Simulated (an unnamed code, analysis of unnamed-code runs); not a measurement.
# Migration in CsBr (Pm-3m): F_i hop between interstitial places, charge 0, part 3 of 4

Wanted: path and barrier of a jump of F in CsBr (Pm-3m) at charge 0. The case: F_i hop between interstitial places, in a cell of 32 host atoms with 1 F put in.

unnamed code; plane-wave PAW DFT, PBE; nudged elastic band between two relaxed defect structures.

So far: The starting structure; Relaxation of the start point, charge 0; Relaxation of the end point, charge 0.

### 4. Nudged elastic band, charge 0

5 movable images are laid between the ends on a pair-potential path, which keeps atoms from colliding in the first guess. Each image feels the true force across the path and a spring force along it. The highest image is set to climb to the top of the path.

This step: plane-wave PAW DFT, PBE; nudged elastic band between two relaxed defect structures.

q0_M1.neb/input.yaml reads:

```yaml
crystal:
  lattice:
    - [0.0, 8.77293636, 8.77293636]
    - [8.77293636, 0.0, 8.77293636]
    - [8.77293636, 8.77293636, 0.0]
  atoms:
    - { symbol: Cs, position: [-0.00442729, -0.0037458, 0.00058414] }
    - { symbol: Cs, position: [0.25257854, 0.24386229, 0.24789221] }
    - { symbol: Br, position: [0.13509772, 0.1108253, 0.11534825] }
    - { symbol: Br, position: [0.37272151, 0.37365244, 0.37785307] }
    - { symbol: Cs, position: [0.00267777, -0.00654707, 0.4979515] }
    - { symbol: Cs, position: [0.24974368, 0.25057564, 0.74628292] }
    - { symbol: Br, position: [0.1231873, 0.12304011, 0.6254901] }
    - { symbol: Br, position: [0.37553066, 0.37340171, 0.87469047] }
    - { symbol: Cs, position: [0.00250699, 0.49393335, -0.00229823] }
    - { symbol: Cs, position: [0.24989168, 0.74189022, 0.25490826] }
    - { symbol: Br, position: [0.12323414, 0.62127948, 0.1272964] }
    - { symbol: Br, position: [0.3757392, 0.87047322, 0.37755957] }
    - { symbol: Cs, position: [-0.01123363, 0.4965226, 0.50094987] }
    - { symbol: Cs, position: [0.23237322, 0.7503474, 0.75431874] }
    - { symbol: Br, position: [0.12620268, 0.62008164, 0.62403673] }
    - { symbol: Br, position: [0.38400164, 0.86193587, 0.86628215] }
    - { symbol: Cs, position: [0.50400778, -0.00372544, 0.00064388] }
    - { symbol: Cs, position: [0.75231598, 0.24376869, 0.24770305] }
    - { symbol: Br, position: [0.62622444, 0.12019163, 0.12392375] }
    - { symbol: Br, position: [0.89767069, 0.34860837, 0.35260953] }
    - { symbol: Cs, position: [0.49614404, 0.0137255, 0.49075832] }
    - { symbol: Cs, position: [0.74951516, 0.25738829, 0.73993258] }
    - { symbol: Br, position: [0.62487936, 0.12285533, 0.6256589] }
    - { symbol: Br, position: [0.8728983, 0.37332346, 0.87472592] }
    - { symbol: Cs, position: [0.49606279, 0.48668541, 0.01802246] }
    - { symbol: Cs, position: [0.74956875, 0.73577629, 0.26147615] }
    - { symbol: Br, position: [0.62480224, 0.62140036, 0.12714986] }
    - { symbol: Br, position: [0.87272045, 0.87056165, 0.37748911] }
    - { symbol: Cs, position: [0.51063408, 0.49631466, 0.50094707] }
    - { symbol: Cs, position: [0.7595739, 0.75027698, 0.75432816] }
    - { symbol: Br, position: [0.57647176, 0.66991335, 0.67398215] }
    - { symbol: Br, position: [0.87263176, 0.87362729, 0.87788553] }
    - { symbol: F, position: [0.7214404, 0.5253913, 0.5290369] }
basis:
  ecutwfc: 420
  xc_grid: 2
hamiltonian:
  xc: pbe
kpoints:
  mp_grid: { grid: [1, 1, 1] }
magnetization:
  spin_polarized: true
  initial_magnetization: 1
  spin_locking: { lock_magnetization: hard }
scf:
  occupations: { method: fixed }
  max_iter: 60
output:
  forces: true
neb:
  images: 5
  f_tol: 0.03
  climbing: true
  initial_path: idpp
  max_iterations: 45
  order_check: false
  final_atoms:
    - { symbol: Cs, position: [0.00341878, -0.00367621, -0.00765577] }
    - { symbol: Cs, position: [0.25059041, 0.24351164, 0.25008363] }
[... 5 atom lines left out ...]
    - { symbol: Br, position: [0.35490702, 0.34780146, 0.89548133] }
[... 3 atom lines left out ...]
    - { symbol: Br, position: [0.38066868, 0.87030975, 0.37299269] }
    - { symbol: Cs, position: [0.02154159, 0.48581635, 0.49317401] }
    - { symbol: Cs, position: [0.26526227, 0.73464986, 0.746938] }
[... 5 atom lines left out ...]
    - { symbol: Br, position: [0.87737502, 0.37359408, 0.37300881] }
[... 1 atom line left out ...]
    - { symbol: Cs, position: [0.74169339, 0.25826239, 0.74689933] }
    - { symbol: Br, position: [0.62837089, 0.12271314, 0.62203138] }
[... 1 atom line left out ...]
    - { symbol: Cs, position: [0.5034905, 0.49644845, -0.01485444] }
    - { symbol: Cs, position: [0.75720679, 0.75012078, 0.22886698] }
[... 2 atom lines left out ...]
    - { symbol: Cs, position: [0.50345467, 0.49643678, 0.50871596] }
[... 1 atom line left out ...]
    - { symbol: Br, position: [0.67792883, 0.67087125, 0.57246336] }
[... 1 atom line left out ...]
    - { symbol: F, position: [0.53285454, 0.52589385, 0.71754996] }
```

Run with:

```console
$ dft run input.yaml --threads 4 --pin off --max-ram 7536MiB --backend cpu --events-out ev --progress --plain --runs-dir out
```

Numbers of over 12 decimals in the logs are rounded to 6 here.

Log:

```text
[...]
Warning: neb: disabling space-group detection — the band's intermediate images generally break the endpoint symmetry, so no spatial operation reduces the k-mesh or symmetrises the density, except that a semilocal band can use its path's symmetry ahead of [...]
[...]
parallel-image band execution: 3 concurrent image workers
NEB image 0
Crystal: 33 atoms, lattice volume = 1350.408 Å³
Basis set: ecut = 420 eV, 26469 PW (Γ), exchange–correlation on 180×180×180 points (8 copies of the dense FFT grid, shifted against one another)
Bands: 165, of which v1, the nominal top of the filled ones, is band 132 counted from 1 (131 counted from 0)
Symmetry: 1 space group operations
k-points: 1
[...]
Starting moments: Σ|m| = 1 μB on 33 of 33 sites
[...]
SCF iter   1: F=—  HF=-136172.184578 eV  |F-HF|=—  |Δ(HF+E_count)|=         —  Δρ=6.40e-2 (↑6.40e-2 ↓6.33e-2)  dr2=4.19e2  dr2_m=1.10e-2  M=1.000 μB ∫|m|=1.017 μB  β_m=0.30  ethr=3.10e-3  ⟨swp⟩=10.0  Hψ=1574  notcnv=0  defer=58
[...]
SCF iter  14: F=-136126.137628 eV  HF=-136126.137628 eV  |F-HF|=4.34e-9  |Δ(HF+E_count)|=   3.87e-9  Δρ=5.30e-7 (↑2.43e-7 ↓5.30e-7)  dr2=6.80e-9  dr2_m=3.41e-10  M=1.000 μB ∫|m|=1.097 μB  ethr=2.03e-11  ⟨swp⟩=2.0  Hψ=933  notcnv=0
SCF 1 converged in 14 iterations: F = -136126.137628 eV  dr2 = 6.80e-9
[...]
NSCF: frozen V_eff on 1 k-points
NEB image 6
SCF iter   1: F=—  HF=-136171.756065 eV  |F-HF|=—  |Δ(HF+E_count)|=         —  Δρ=6.40e-2 (↑6.40e-2 ↓6.33e-2)  dr2=4.18e2  dr2_m=1.10e-2  M=1.000 μB ∫|m|=1.017 μB  β_m=0.30  ethr=3.10e-3  ⟨swp⟩=14.0  Hψ=1576  notcnv=0  defer=60
[...]
SCF iter  14: F=-136126.138342 eV  HF=-136126.138342 eV  |F-HF|=2.01e-9  |Δ(HF+E_count)|=   4.98e-9  Δρ=4.02e-7 (↑2.01e-7 ↓4.02e-7)  dr2=4.33e-9  dr2_m=1.84e-10  M=1.000 μB ∫|m|=1.096 μB  ethr=2.20e-11  ⟨swp⟩=2.0  Hψ=960  notcnv=0
SCF 2 converged in 14 iterations: F = -136126.138342 eV  dr2 = 4.33e-9
[...]
NEB end point (image 0): max|allowed force component| = 1.216e-2 eV/Å (the criterion of neb.relax_end_points is 1.000e-2)
NEB end point (image 6): max|allowed force component| = 4.642e-3 eV/Å (the criterion of neb.relax_end_points is 1.000e-2)
NEB image 1
[...]
SCF iter   1: F=—  HF=-136174.240356 eV  |F-HF|=—  |Δ(HF+E_count)|=         —  Δρ=6.39e-2 (↑6.39e-2 ↓6.32e-2)  dr2=4.21e2  dr2_m=1.02e-2  M=1.000 μB ∫|m|=1.012 μB  β_m=0.30  ethr=3.10e-3  ⟨swp⟩=14.0  Hψ=1582  notcnv=0  defer=62
[...]
SCF iter  13: F=-136126.009220 eV  HF=-136126.009220 eV  |F-HF|=8.73e-10  |Δ(HF+E_count)|=   4.05e-8  Δρ=4.55e-7 (↑2.44e-7 ↓4.55e-7)  dr2=7.95e-9  dr2_m=3.69e-10  M=1.000 μB ∫|m|=1.095 μB  ethr=2.90e-11  ⟨swp⟩=2.0  Hψ=980  notcnv=0
SCF 3 converged in 13 iterations: F = -136126.009220 eV  dr2 = 7.95e-9
NEB image 2
[...]
SCF iter   1: F=—  HF=-136175.538100 eV  |F-HF|=—  |Δ(HF+E_count)|=         —  Δρ=6.38e-2 (↑6.38e-2 ↓6.32e-2)  dr2=4.24e2  dr2_m=7.68e-3  M=1.000 μB ∫|m|=1.008 μB  β_m=0.30  ethr=3.10e-3  ⟨swp⟩=16.0  Hψ=1992  notcnv=0  defer=58
[...]
SCF iter  12: F=-136125.758138 eV  HF=-136125.758138 eV  |F-HF|=5.15e-9  |Δ(HF+E_count)|=   2.68e-8  Δρ=7.31e-7 (↑6.53e-7 ↓7.31e-7)  dr2=2.51e-8  dr2_m=6.19e-10  M=1.000 μB ∫|m|=1.093 μB  ethr=3.80e-11  ⟨swp⟩=5.0  Hψ=1203  notcnv=0
SCF 4 converged in 12 iterations: F = -136125.758138 eV  dr2 = 2.51e-8
NEB image 3
SCF iter   1: F=—  HF=-136175.653835 eV  |F-HF|=—  |Δ(HF+E_count)|=         —  Δρ=6.38e-2 (↑6.38e-2 ↓6.32e-2)  dr2=4.24e2  dr2_m=7.99e-3  M=1.000 μB ∫|m|=1.073 μB  β_m=0.30  ethr=3.10e-3  ⟨swp⟩=16.5  Hψ=1807  notcnv=0  defer=61
[...]
SCF iter  14: F=-136125.620985 eV  HF=-136125.620985 eV  |F-HF|=2.33e-10  |Δ(HF+E_count)|=   4.95e-9  Δρ=2.12e-7 (↑9.77e-8 ↓2.12e-7)  dr2=1.49e-9  dr2_m=9.49e-11  M=1.000 μB ∫|m|=1.090 μB  ethr=9.07e-12  ⟨swp⟩=1.0  Hψ=866  notcnv=0
SCF 5 converged in 14 iterations: F = -136125.620985 eV  dr2 = 1.49e-9
NEB image 4
SCF iter   1: F=—  HF=-136175.370743 eV  |F-HF|=—  |Δ(HF+E_count)|=         —  Δρ=6.38e-2 (↑6.38e-2 ↓6.32e-2)  dr2=4.24e2  dr2_m=8.80e-3  M=1.000 μB ∫|m|=1.025 μB  β_m=0.30  ethr=3.10e-3  ⟨swp⟩=16.0  Hψ=1636  notcnv=0  defer=61
[...]
SCF iter  13: F=-136125.759795 eV  HF=-136125.759795 eV  |F-HF|=1.07e-8  |Δ(HF+E_count)|=   2.44e-9  Δρ=7.35e-7 (↑3.64e-7 ↓7.35e-7)  dr2=1.56e-8  dr2_m=5.66e-10  M=1.000 μB ∫|m|=1.093 μB  ethr=3.13e-11  ⟨swp⟩=2.0  Hψ=1044  notcnv=0
SCF 6 converged in 13 iterations: F = -136125.759795 eV  dr2 = 1.56e-8
NEB image 5
SCF iter   1: F=—  HF=-136173.971784 eV  |F-HF|=—  |Δ(HF+E_count)|=         —  Δρ=6.39e-2 (↑6.39e-2 ↓6.32e-2)  dr2=4.21e2  dr2_m=1.01e-2  M=1.000 μB ∫|m|=1.030 μB  β_m=0.30  ethr=3.10e-3  ⟨swp⟩=15.5  Hψ=1770  notcnv=0  defer=60
[...]
SCF iter  13: F=-136126.010973 eV  HF=-136126.010973 eV  |F-HF|=3.58e-9  |Δ(HF+E_count)|=   5.23e-8  Δρ=6.49e-7 (↑2.95e-7 ↓6.49e-7)  dr2=1.31e-8  dr2_m=6.89e-10  M=1.000 μB ∫|m|=1.095 μB  ethr=3.56e-11  ⟨swp⟩=2.5  Hψ=1045  notcnv=0
SCF 7 converged in 13 iterations: F = -136126.010973 eV  dr2 = 1.31e-8
NEB iter   1: max|band force component| = 3.373e-1 eV/Å  barrier→ = 0.5166 eV  barrier← = 0.5174 eV  CI = image 3  Δτ_max = 0.1252 Å  (93 SCF iters)
  M     (μB):  +1.0000  +1.0000  +1.0000  +1.0000  +1.0000  +1.0000  +1.0000
  M_abs (μB):   1.0849   1.0834   1.0816   1.0787   1.0815   1.0832   1.0841
NEB image 1
[...]
Starting moments: Σ|m| = 1 μB on 33 of 33 sites; this step starts from the density that it was given
[...]
SCF iter   9: F=-136126.042492 eV  HF=-136126.042492 eV  |F-HF|=4.66e-10  |Δ(HF+E_count)|=   4.69e-9  Δρ=1.53e-7 (↑1.05e-7 ↓1.53e-7)  dr2=7.86e-10  dr2_m=1.03e-10  M=1.000 μB ∫|m|=1.095 μB  ethr=7.01e-12  ⟨swp⟩=1.5  Hψ=876  notcnv=0
SCF 8 converged in 9 iterations: F = -136126.042492 eV  dr2 = 7.86e-10
NEB image 2
[...]
SCF iter   9: F=-136125.853202 eV  HF=-136125.853202 eV  |F-HF|=8.73e-10  |Δ(HF+E_count)|=   2.09e-8  Δρ=3.47e-7 (↑1.60e-7 ↓3.47e-7)  dr2=3.46e-9  dr2_m=4.70e-10  M=1.000 μB ∫|m|=1.093 μB  ethr=2.70e-11  ⟨swp⟩=2.0  Hψ=971  notcnv=0
SCF 9 converged in 9 iterations: F = -136125.853202 eV  dr2 = 3.46e-9
NEB image 3
[...]
SCF iter   9: F=-136125.747987 eV  HF=-136125.747987 eV  |F-HF|=1.02e-9  |Δ(HF+E_count)|=   1.91e-8  Δρ=3.51e-7 (↑1.28e-7 ↓3.51e-7)  dr2=2.92e-9  dr2_m=4.32e-10  M=1.000 μB ∫|m|=1.090 μB  ethr=1.72e-11  ⟨swp⟩=1.0  Hψ=877  notcnv=0
[...]
NEB image 5
[...]
SCF iter   7: F=-136126.060275 eV  HF=-136126.060275 eV  |F-HF|=4.37e-10  |Δ(HF+E_count)|=   2.09e-7  Δρ=6.82e-7 (↑4.76e-7 ↓6.82e-7)  dr2=2.50e-8  dr2_m=6.54e-10  M=1.000 μB ∫|m|=1.096 μB  ethr=3.80e-11  ⟨swp⟩=4.0  Hψ=1093  notcnv=0
SCF 22 converged in 7 iterations: F = -136126.060275 eV  dr2 = 2.50e-8
NEB image 1
[...]
NEB image 2
[...]
NEB image 4
[...]
NEB image 5
[...]
NEB image 3
[...]
the band table was solved once a step of the walk had ended and its energy, with any forces and stress, was formed, with the checks that follow a solve (1978 applications of the Hamiltonian). They found nothing against the state; [...]
NEB iter   4: max|band force component| = 1.567e-2 eV/Å  barrier→ = 0.3495 eV  barrier← = 0.3502 eV  CI = image 3  Δτ_max = 0.0000 Å  (35 SCF iters)
  M     (μB):  +1.0000  +1.0000  +1.0000  +1.0000  +1.0000  +1.0000  +1.0000
  M_abs (μB):   1.0849   1.0840   1.0830   1.0805   1.0830   1.0840   1.0841
NEB image 0, for a test of the images' electronic states
iteration 14: the least curvature of the free energy that was read at this close is 0.948 (0.948 in the run's own bands): not negative
NEB image 3, for a test of the images' electronic states
[...]
NEB image 6, for a test of the images' electronic states
[...]
NEB image 0, for a test of the images' electronic states
[...]
SCF iter  10: F=-136126.137628 eV  HF=-136126.137628 eV  |F-HF|=3.03e-9  |Δ(HF+E_count)|=   4.07e-8  Δρ=6.80e-7 (↑3.58e-7 ↓6.80e-7)  dr2=9.19e-9  dr2_m=7.91e-10  M=1.000 μB ∫|m|=1.097 μB  ethr=3.80e-11  ⟨swp⟩=4.5  Hψ=1085  notcnv=0
SCF 23 converged in 10 iterations: F = -136126.137628 eV  dr2 = 9.19e-9
NEB image 3, for a test of the images' electronic states
[...]
SCF iter   9: F=-136125.788118 eV  HF=-136125.788118 eV  |F-HF|=8.56e-9  |Δ(HF+E_count)|=   9.68e-8  Δρ=8.39e-7 (↑4.24e-7 ↓8.39e-7)  dr2=2.06e-8  dr2_m=1.24e-9  M=1.000 μB ∫|m|=1.091 μB  ethr=3.80e-11  ⟨swp⟩=4.0  Hψ=1083  notcnv=0
SCF 24 converged in 9 iterations: F = -136125.788118 eV  dr2 = 2.06e-8
NEB image 3, for a test of the images' electronic states
[...]
SCF iter  10: F=-136125.788118 eV  HF=-136125.788118 eV  |F-HF|=8.15e-10  |Δ(HF+E_count)|=   5.91e-9  Δρ=3.06e-7 (↑1.18e-7 ↓3.06e-7)  dr2=2.01e-9  dr2_m=2.59e-10  M=1.000 μB ∫|m|=1.091 μB  ethr=8.89e-12  ⟨swp⟩=1.5  Hψ=882  notcnv=0
SCF 25 converged in 10 iterations: F = -136125.788118 eV  dr2 = 2.01e-9
NEB image 6, for a test of the images' electronic states
[...]
SCF iter  11: F=-136126.138342 eV  HF=-136126.138342 eV  |F-HF|=2.24e-9  |Δ(HF+E_count)|=   4.69e-9  Δρ=3.10e-7 (↑2.30e-7 ↓3.10e-7)  dr2=3.52e-9  dr2_m=6.47e-11  M=1.000 μB ∫|m|=1.097 μB  ethr=3.94e-12  ⟨swp⟩=1.5  Hψ=876  notcnv=0
SCF 26 converged in 11 iterations: F = -136126.138342 eV  dr2 = 3.52e-9
SCF converged after 7 iterations
[...]
Magnetization: 1.0000 μB (132.0000 up, 131.0000 down)
Absolute magnetization: 1.0805 μB (∫|ρ↑−ρ↓|, with the PAW one-centre terms)
[...]
Per-site moments (μB) at R_I (Å): [(0.000225433, 1.536803), (3.641758586182666e-5, 1.516226), (0.00472834, 1.542426), [... 30 left out ...]
Free energy (F): -136125.788118 eV
[...]
Internal energy: -136125.788118 eV  (E = F + TS)
E sigma→0 (E₀):  -136125.788118 eV
Fermi energy:    2.661171 (↑ 2.661171, ↓ 2.622525) eV
[...]
--- Forces (eV/Å), atoms counted from 1 ---
  atom   1  Cs    -0.00299579     0.00212375    -0.00291804
  atom   2  Cs     0.00305009    -0.00077939     0.00292034
  [... 5 atoms left out ...]
  atom   8  Br     0.00389026     0.00109627    -0.00126126
  [... 4 atoms left out ...]
  atom  13  Cs     0.00013951     0.00335747    -0.00062265
  atom  14  Cs    -0.00274291    -0.00106283     0.00028886
  [... 5 atoms left out ...]
  atom  20  Br    -0.00055819     0.00102503     0.00376077
  [... 1 atom left out ...]
  atom  22  Cs    -0.00242832    -0.00353466    -0.00217229
  atom  23  Br     0.00217893     0.00133275     0.00226015
  [... 2 atoms left out ...]
  atom  26  Cs     0.00021637    -0.00143031    -0.00250059
  [... 2 atoms left out ...]
  atom  29  Cs     0.00447969     0.00353368     0.00486113
  [... 1 atom left out ...]
  atom  31  Br     0.00063657    -0.00704227    -0.00048344
  [... 1 atom left out ...]
  atom  33  F      0.00063247     0.00749109     0.00037344
  max |Σ_I F_I| component: 3.93e-5 eV/Å
--- Band table (eV) ---
[...]
this run last wrote the band of iteration 4 to <dir>
--- NEB band (7 images, 4 band iterations, 216 SCF iterations, 40 more in tests of the images' electronic states and relaxations of end points) ---
  forward barrier  = 0.349510 eV
  backward barrier = 0.350224 eV
  climbing image's point = of an order that was not read
  energies are F+E_penalty+E_count in eV, relative to image 0
  image     s (Å)  Δ vs image 0  max|band force component| (eV/Å)     M (μB)  M_abs (μB)
      0    0.0000      0.000000                                 —    +1.0000      1.0849
      1    0.5481      0.077851                          1.002e-2    +1.0000      1.0840
      2    1.0961      0.253296                          1.438e-2    +1.0000      1.0830
  *   3    1.6440      0.349510                          8.231e-3    +1.0000      1.0805
      4    2.1941      0.253047                          1.567e-2    +1.0000      1.0830
      5    2.7442      0.077353                          1.169e-2    +1.0000      1.0840
      6    3.2945     -0.000714                                 —    +1.0000      1.0841
  climbing-image geometry (image 3):
  cell:  # Å, volume = 1350.4078 Å³
    - [0.0, 8.77293636, 8.77293636]
    - [8.77293636, 0.0, 8.77293636]
    - [8.77293636, 8.77293636, 0.0]
  atoms:
    - { symbol: Cs, position: [0.001595, -0.004795, -0.001175] }
    - { symbol: Cs, position: [0.250113, 0.246574, 0.247215] }
    - { symbol: Br, position: [0.126759, 0.116756, 0.123843] }
    - { symbol: Br, position: [0.371312, 0.375948, 0.368452] }
    - { symbol: Cs, position: [0.004698, -0.002555, 0.496536] }
    - { symbol: Cs, position: [0.248262, 0.246408, 0.752952] }
    - { symbol: Br, position: [0.126962, 0.121075, 0.624553] }
    - { symbol: Br, position: [0.366737, 0.366188, 0.884336] }
    - { symbol: Cs, position: [0.003700, 0.493936, 0.000804] }
    - { symbol: Cs, position: [0.250460, 0.747641, 0.247667] }
    - { symbol: Br, position: [0.126675, 0.623380, 0.123852] }
    - { symbol: Br, position: [0.378618, 0.870055, 0.375839] }
    - { symbol: Cs, position: [-3.1202616362469016e-5, 0.494904, 0.499665] }
    - { symbol: Cs, position: [0.257430, 0.741366, 0.746644] }
    - { symbol: Br, position: [0.126501, 0.621661, 0.623292] }
    - { symbol: Br, position: [0.378676, 0.872678, 0.872348] }
    - { symbol: Cs, position: [0.499337, -0.002546, 0.001903] }
    - { symbol: Cs, position: [0.755747, 0.246426, 0.245465] }
    - { symbol: Br, position: [0.627369, 0.121042, 0.124151] }
    - { symbol: Br, position: [0.887322, 0.366037, 0.363777] }
    - { symbol: Cs, position: [0.492468, 0.021146, 0.489680] }
    - { symbol: Cs, position: [0.753632, 0.236262, 0.750848] }
    - { symbol: Br, position: [0.626456, 0.120284, 0.623704] }
    - { symbol: Br, position: [0.874812, 0.374234, 0.872026] }
    - { symbol: Cs, position: [0.502518, 0.494965, -0.002854] }
    - { symbol: Cs, position: [0.749485, 0.741238, 0.254639] }
    - { symbol: Br, position: [0.626098, 0.621676, 0.123724] }
    - { symbol: Br, position: [0.875163, 0.872756, 0.375856] }
    - { symbol: Cs, position: [0.495331, 0.488735, 0.492626] }
    - { symbol: Cs, position: [0.761918, 0.753437, 0.759176] }
    - { symbol: Br, position: [0.629151, 0.674611, 0.625845] }
    - { symbol: Br, position: [0.881484, 0.867755, 0.878650] }
    - { symbol: F, position: [0.621678, 0.497510, 0.618449] }
```

It took 9.7 min on 4 threads of Arm Neoverse V1, shared host; peak memory 5 GiB.

In the SCF lines HF is the Harris–Foulkes energy and dr2 the Hartree energy of the density residual, in eV; the loop may stop once dr2 is under the threshold and the program's other checks hold. Hψ counts applications of the Hamiltonian.

The path, image by image:

```
image  path (Å)  energy (eV)       F33: x, y, z (Å)
    0     0.000       0.0000  9.250, 10.970, 10.938
    1     0.548       0.0779  9.381, 10.915, 10.548
    2     1.096       0.2533  9.560, 10.888, 10.149
    3     1.644       0.3495   9.790, 10.880, 9.819
    4     2.194       0.2530  10.123, 10.888, 9.587
    5     2.744       0.0774  10.523, 10.915, 9.408
    6     3.294      -0.0007  10.909, 10.970, 9.288
```

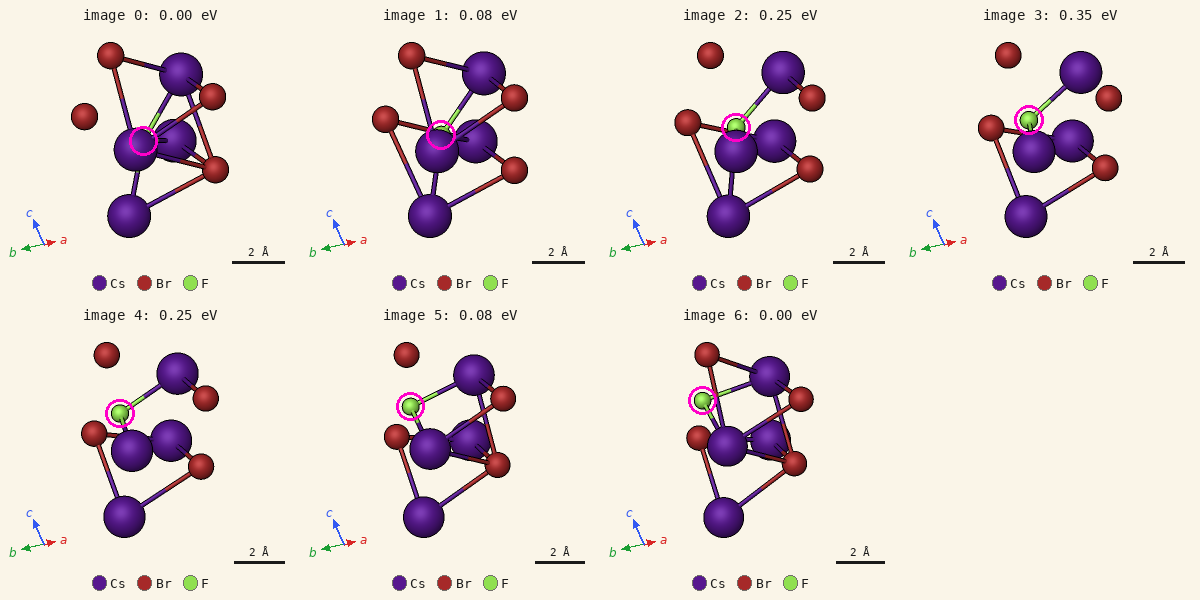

Images along the path; F33 is ringed. Bonds to atoms that aren't drawn are left out. F lies hidden behind other atoms in this view.

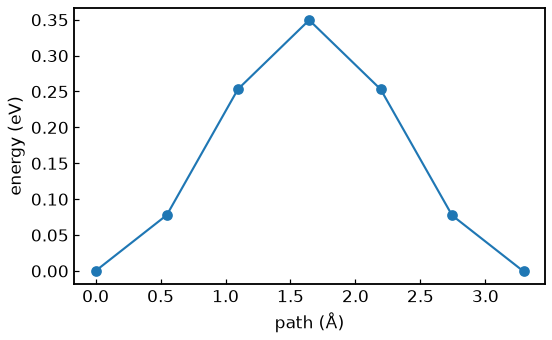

Energy along the path.

Read from the output:

| Property | Result |
| --- | --- |
| free energy | -136125.7881 eV |
| total moment | 1 μB |
| integral of the absolute spin density | 1.081 μB |
| spin contamination | 0.001947 |
| barrier forward | 0.3495 eV |
| barrier backward | 0.3502 eV |
| end less start | -7.14e-4 eV |
| hop length | 2.339 Å |

Track of the atom that was set to move:

```
image  x (Å)  y (Å)  z (Å)  nearest neighbour  distance (Å)
    0   9.25  10.97  10.94                 Br         2.539
    1  9.381  10.91  10.55                 Br         2.452
    2   9.56  10.89  10.15                 Br         2.346
    3   9.79  10.88  9.819                 Br         2.293
    4  10.12  10.89  9.587                 Br         2.347
    5  10.52  10.91  9.408                 Br         2.453
    6  10.91  10.97  9.288                 Br         2.545
```

The band met its tolerance of 0.03 eV/Å after 4 iterations, with image 3 on top (the start counts as 0). F33, which moves farthest between the ends, has 1 Br at 2.54 Å nearest at the start and 1 Br at 2.29 Å at the top.

(Part 3 of 4 ends here.)

[Logs are printed without paths, hosts, clocks, repeated set-up lines and the standing remarks that a program may print on its own settings, such as how far it seeks lower states.]

[Hosts, paths, dates, database ids (printed as entryN), source tags and the programs' standing remarks are cut or masked in the printed files.]
